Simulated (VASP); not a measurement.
# Ge2Sb2Te5: formation energy of Bi on the Te site, part 4 of 6

How easily does Bi on the Te site form in Ge2Sb2Te5? The host is relaxed first, then a supercell is run with and without the defect. The start is a computed cell from the Materials Project.

VASP 6.6.1, plane waves and PAW; the level of theory is named at each step.

So far. Step 5 (Reference Bi): The run ended after 16 ionic steps, 0.012 eV below its first step, once forces and stress met EDIFFG = -0.02. Step 5 (Reference Bi): Energy at zero smearing: -8.60038 eV.

## (6) Reference Te

This step: PBEsol; plane waves and PAW (Te) (VASP 6.6.1).

System of this step: Te. The structure is trigonal, space group P3_121 (No. 152). The conventional cell has a = 4.601 Å, b = 4.601 Å, c = 5.900 Å, α = 90.00°, β = 90.00°, γ = 120.00°. Nearest to Te lie 2 Te at 2.84 Å.

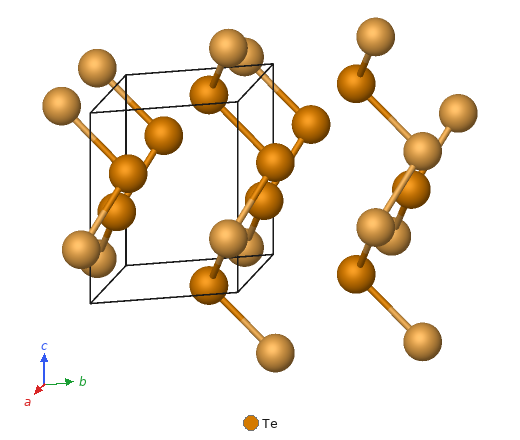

The cell of this step (tellurium orange). 1×2×1 cells are drawn. Some periodic images of atoms are drawn too.

The reference for Te is its crystal, relaxed at the cutoff of the large cell.

The input, INCAR:

```
SYSTEM = Te
PREC = Normal
ENCUT = 300
EDIFF = 1E-05
NELM = 120
ISMEAR = 0
SIGMA = 0.1
LREAL = Auto
ALGO = Fast
GGA = PS
NBANDS = 15
LORBIT = 11
LWAVE = .FALSE.
LCHARG = .FALSE.
KPAR = 4
LASPH = .TRUE.
IBRION = 2
NSW = 25
ISIF = 3
EDIFFG = -0.02
POTIM = 0.4
```

The input, POSCAR:

```
Te
1.0
    4.6013525159      0.0000000000      0.0000000000
   -2.3006762580      3.9848881706      0.0000000000
    0.0000000000      0.0000000000      5.9000620010
Te
3
Direct
    0.2566971700      0.0000000000      0.3333333300
    0.0000000000      0.2566971700      0.6666666700
    0.7433028300      0.7433028300      0.0000000000
```

The input, KPOINTS:

```
Automatic mesh
0
Gamma
7 7 5
0 0 0
```

PAW data sets: Te (PBE family, release 64).

Launch:

```console
$ mpirun -np 4 vasp_std
```

What it wrote:

```text
[banner, memory and clock lines left out]
running    4 mpi-ranks, on    1 nodes
 distrk:  each k-point on    1 cores,    4 groups
 distr:  one band on    1 cores,    1 groups

 POSCAR found type information on POSCAR Te
 POSCAR found :  1 types and       3 ions
 [... a notice as in an earlier step ...]

 [... a notice as in an earlier step ...]

 LDA part: xc-table for (Slater+PW92), standard interpolation
 POSCAR, INCAR and KPOINTS ok, starting setup
 FFT: planning ... GRIDC
 FFT: planning ... GRID_SOFT
 FFT: planning ... GRID
 WAVECAR not read
 entering main loop
       N       E                     dE             d eps       ncg     rms          rms(c)
DAV:   1     0.541769091527E+02    0.54177E+02   -0.46638E+03   960   0.608E+02
DAV:   2    -0.709338431924E+01   -0.61270E+02   -0.58588E+02  1304   0.118E+02
DAV:   3    -0.104439613334E+02   -0.33506E+01   -0.33413E+01  1156   0.318E+01
DAV:   4    -0.105103085331E+02   -0.66347E-01   -0.66344E-01  1499   0.523E+00
DAV:   5    -0.105106299418E+02   -0.32141E-03   -0.32141E-03  1191   0.303E-01    0.118E+01
RMM:   6    -0.104773049744E+02    0.33325E-01   -0.19161E-02   960   0.711E-01    0.730E+00
RMM:   7    -0.104652849251E+02    0.12020E-01   -0.41490E-02   960   0.119E+00    0.207E-01
RMM:   8    -0.104647493390E+02    0.53559E-03   -0.64893E-03   960   0.555E-01    0.604E-02
RMM:   9    -0.104648116612E+02   -0.62322E-04   -0.83270E-04   975   0.239E-01    0.555E-02
RMM:  10    -0.104648131343E+02   -0.14732E-05   -0.13231E-04   959   0.974E-02    0.169E-02
RMM:  11    -0.104648176806E+02   -0.45463E-05   -0.43498E-05   810   0.514E-02
   1 F= -.10464818E+02 E0= -.10464818E+02  d E =-.104648E+02
 curvature:   0.00 expect dE= 0.000E+00 dE for cont linesearch  0.000E+00
 trial: gam= 0.00000 g(F)=  0.387E-02 g(S)=  0.431E-01 ort = 0.000E+00 (trialstep = 0.100E+01)
 search vector abs. value=  0.469E-01
 bond charge predicted
       N       E                     dE             d eps       ncg     rms          rms(c)
DAV:   1    -0.105658113231E+02   -0.10100E+00   -0.17042E+00   988   0.586E+00    0.136E+00
RMM:   2    -0.105151881829E+02    0.50623E-01   -0.64426E-02   960   0.141E+00    0.697E-01
RMM:   3    -0.104931702814E+02    0.22018E-01   -0.55061E-02   960   0.110E+00    0.505E-01
RMM:   4    -0.104934972860E+02   -0.32700E-03   -0.45719E-03   960   0.428E-01    0.508E-01
RMM:   5    -0.104935606775E+02   -0.63391E-04   -0.59602E-04   961   0.165E-01    0.519E-01
RMM:   6    -0.104939019594E+02   -0.34128E-03   -0.13318E-03   964   0.171E-01    0.681E-01
RMM:   7    -0.105055808491E+02   -0.11679E-01   -0.46052E-02  1330   0.942E-01    0.244E+00
RMM:   8    -0.104962151536E+02    0.93657E-02   -0.93068E-03  1201   0.456E-01    0.134E+00
RMM:   9    -0.104935204245E+02    0.26947E-02   -0.53877E-03  1117   0.319E-01    0.335E-01
RMM:  10    -0.104935483081E+02   -0.27884E-04   -0.17793E-04   954   0.832E-02    0.289E-01
RMM:  11    -0.104934607099E+02    0.87598E-04   -0.17421E-04   960   0.623E-02    0.135E-01
RMM:  12    -0.104934501683E+02    0.10542E-04   -0.14305E-04   960   0.564E-02    0.289E-02
RMM:  13    -0.104934490851E+02    0.10832E-05   -0.13039E-05   616   0.259E-02
   2 F= -.10493449E+02 E0= -.10493449E+02  d E =-.286314E-01
[... from here on, the cycles between the ionic steps are left out ...]
   3 F= -.10494497E+02 E0= -.10494497E+02  d E =-.296790E-01
   4 F= -.10521514E+02 E0= -.10521514E+02  d E =-.270170E-01
   5 F= -.10560655E+02 E0= -.10560654E+02  d E =-.661581E-01
   6 F= -.10548279E+02 E0= -.10548271E+02  d E =-.537828E-01
   7 F= -.10570604E+02 E0= -.10570602E+02  d E =-.761078E-01
   8 F= -.10567846E+02 E0= -.10567844E+02  d E =0.275834E-02
   9 F= -.10577491E+02 E0= -.10577488E+02  d E =-.688623E-02
  10 F= -.10577494E+02 E0= -.10577491E+02  d E =-.688930E-02
  11 F= -.10575819E+02 E0= -.10575817E+02  d E =-.521453E-02
  12 F= -.10577494E+02 E0= -.10577491E+02  d E =-.688905E-02
  13 F= -.10578020E+02 E0= -.10578017E+02  d E =-.526449E-03
 ZBRENT: can't locate minimum, use default step
 trial-energy change:   -0.000526  1 .order   -0.000524   -0.000575   -0.000473
 step:   5.9016(harm=  8.2988)  dis= 0.01269  next Energy=   -10.579112 (dE=-0.162E-02)
 bond charge predicted
       N       E                     dE             d eps       ncg     rms          rms(c)
DAV:   1    -0.105792846919E+02   -0.12629E-02   -0.13966E-01   960   0.193E+00    0.182E-01
RMM:   2    -0.105791737392E+02    0.11095E-03   -0.50908E-03   960   0.447E-01    0.836E-02
RMM:   3    -0.105789325328E+02    0.24121E-03   -0.75787E-04   960   0.188E-01    0.519E-02
RMM:   4    -0.105789145686E+02    0.17964E-04   -0.15112E-04   960   0.844E-02    0.453E-02
RMM:   5    -0.105789160418E+02   -0.14732E-05   -0.22453E-05   699   0.360E-02
  14 F= -.10578916E+02 E0= -.10578909E+02  d E =-.142250E-02
 curvature:  -3.60 expect dE=-0.849E-04 dE for cont linesearch -0.513E-04
 trial: gam=-0.13672 g(F)=  0.174E-04 g(S)=  0.621E-05 ort = 0.742E-04 (trialstep = 0.236E+01)
 search vector abs. value=  0.105E-04
 reached required accuracy - stopping structural energy minimisation
```

Run time: 28 s. Hardware: 4 MPI ranks of AMD EPYC 7R13 (Zen 3), shared host; peak memory 0.57 GiB.

OUTCAR, selected parts (step 6):

```text
   k-points           NKPTS =     32   k-points in BZ     NKDIM =     32   number of bands    NBANDS=     15

   ENCUT  =  300.0 eV  22.05 Ry    4.70 a.u.   6.50  6.50  8.33*2*pi/ulx,y,z

   NELECT =      18.0000    total number of electrons

 E-fermi :   6.6032

 k-point     1 :       0.0000    0.0000    0.0000
  band No.  band energies     occupation
    ...
      5       3.9313      2.00000
      6       3.9313      2.00000
      7       4.7553      2.00000
      8       4.7553      2.00000
      9       5.4087      2.00000
     10       7.5385      0.00000
     11       7.5385      0.00000
     12       8.2060      0.00000
     13      11.3438      0.00000
     14      11.3439      0.00000
    ...

  Total        0.0002391      0.0002391      0.0219757     -0.0000000      0.0000000      0.0000000
  in kB        0.0039774      0.0039774      0.3655324     -0.0000000      0.0000000      0.0000000
  external PRESSURE =       0.1244957 kB  Pullay stress =       0.0000000 kB

 POSITION                                       TOTAL-FORCE (eV/Angst)
 -----------------------------------------------------------------------------------
      1.22782      0.00000      1.98243         0.012249      0.000000      0.000000
      3.71062      1.06333      3.96487        -0.006125      0.010608      0.000000
      1.54835      2.68182      0.00000        -0.006125     -0.010608     -0.000000
 -----------------------------------------------------------------------------------
    total drift:                                0.000006      0.000002      0.000000

  FREE ENERGIE OF THE ION-ELECTRON SYSTEM (eV)
  ---------------------------------------------------
  free  energy   TOTEN  =       -10.5789160418 eV

  energy  without entropy=      -10.5789010748  energy(sigma->0) =      -10.57890856

[... 1 part as in an earlier step ...]

[... 15 further parts left out ...]
```

CONTCAR:

```
Te
   1.00000000000000
     4.3245278121696993    0.0000000000034506    0.0000000000000000
    -2.1622639061288527    3.7451509447613840    0.0000000000000000
     0.0000000000000000    0.0000000000000000    5.9472981875278865
  Te
     3
Direct
     0.2839209170768257    0.0000000000000021    0.3333333300000021
     0.9999999999999986    0.2839209170768190    0.6666666699999979
     0.7160790829231755    0.7160790829231790    0.0000000000000000
```

After so large a change of volume the plane waves of the start cell no longer fit, so the final stress carries a basis-set error. The run keeps the 6 symmetry operations of its start, so it cannot find a distortion of lower symmetry.

The steps of the relaxation:

```tsv
step	energy less that of the first step (eV)	largest force (eV/Å)	pressure (GPa)	volume (Å³)
1	0.0000	0.1829	-1.55	108.18
2	-0.0286	0.3854	0.01	103.86
3	-0.0297	0.4318	0.44	102.87
4	-0.0567	0.3561	0.41	101.28
5	-0.0958	0.2151	0.62	97.89
6	-0.0835	0.0287	2.24	91.19
7	-0.1058	0.1481	1.03	95.30
8	-0.1030	0.0505	-1.32	98.98
9	-0.1127	0.0521	-0.10	96.96
10	-0.1127	0.0541	-0.12	96.93
11	-0.1110	0.1009	0.46	96.12
12	-0.1127	0.0569	-0.04	96.88
13	-0.1132	0.0470	-0.03	96.74
14	-0.1141	0.0122	0.01	96.32
```

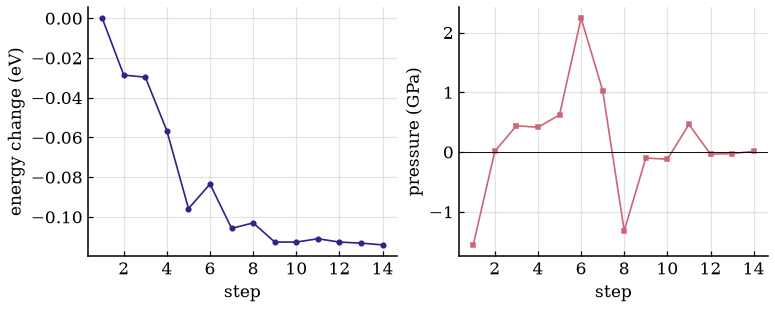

Energy and pressure along the relaxation.

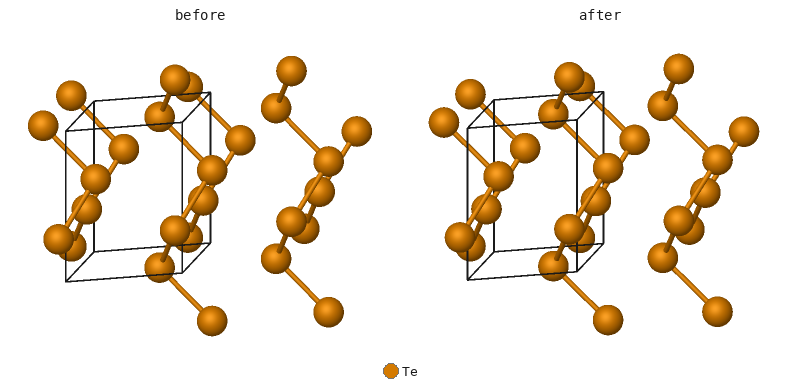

Before and after, at one scale.

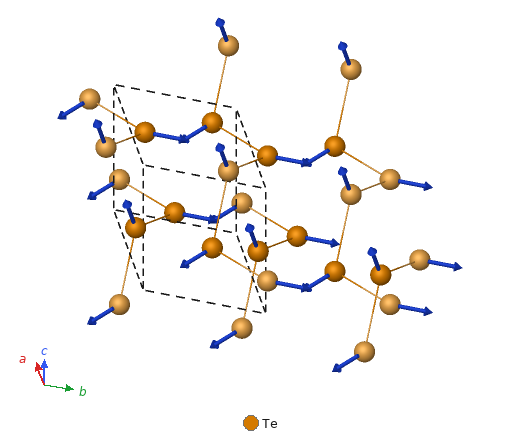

Displacements in the relaxation, exaggerated, measured against the changing cell; the longest in the cell stands for 0.12 Å. 1×2×1 cells are drawn. Some periodic images of atoms are drawn too.

```tsv
conventional cell, symmetrised	before	after	change
a (Å)	4.601	4.325	-6.0 %
b (Å)	4.601	4.325	-6.0 %
c (Å)	5.900	5.947	+0.8 %
volume (Å³/atom)	36.06	32.11	-11.0 %
```

The atoms that moved most (Å, as changes of fractional coordinates times the final cell):

```tsv
atom	dx	dy	dz	length
Te2	-0.059	0.102	0.000	0.118
Te1	0.118	0.000	0.000	0.118
Te3	-0.059	-0.102	0.000	0.118
```

The relaxed structure:

```xyz
3
Lattice="4.3245 0.0000 0.0000 -2.1623 3.7452 0.0000 0.0000 0.0000 5.9473" Properties=species:S:1:pos:R:3 pbc="T T T"
Te    1.2278    0.0000    1.9824
Te   -0.6139    1.0633    3.9649
Te    1.5484    2.6818    0.0000
```

This step gave:

```yaml
electronic_steps: 100
electrons: 18
free_energy_toten: -10.58 eV
fermi_energy: 6.603 eV
gap_on_the_k_mesh: 0.4481 eV
least_direct_gap_on_the_k_mesh: 0.6182 eV
```

The run ended after 14 ionic steps, 0.114 eV below its first step, once forces and stress met EDIFFG = -0.02.

Energy at zero smearing: -10.57891 eV.

(Part 4 of 6 ends here.)

[Lines on the potential files, build, host, timing and source positions are cut from VASP's logs without a mark.]

[Logs are printed without paths, hosts, clocks, repeated set-up lines and the standing remarks that a program may print on its own settings, such as how far it seeks lower states.]

[Hosts, paths, dates, database ids (printed as entryN), source tags and the programs' standing remarks are cut or masked in the printed files.]

[Runs that stopped without an error message from VASP are left out.]

[In band tables of VASP the shares of atoms and orbitals are scaled to a sum of 1 inside the atoms' spheres.]
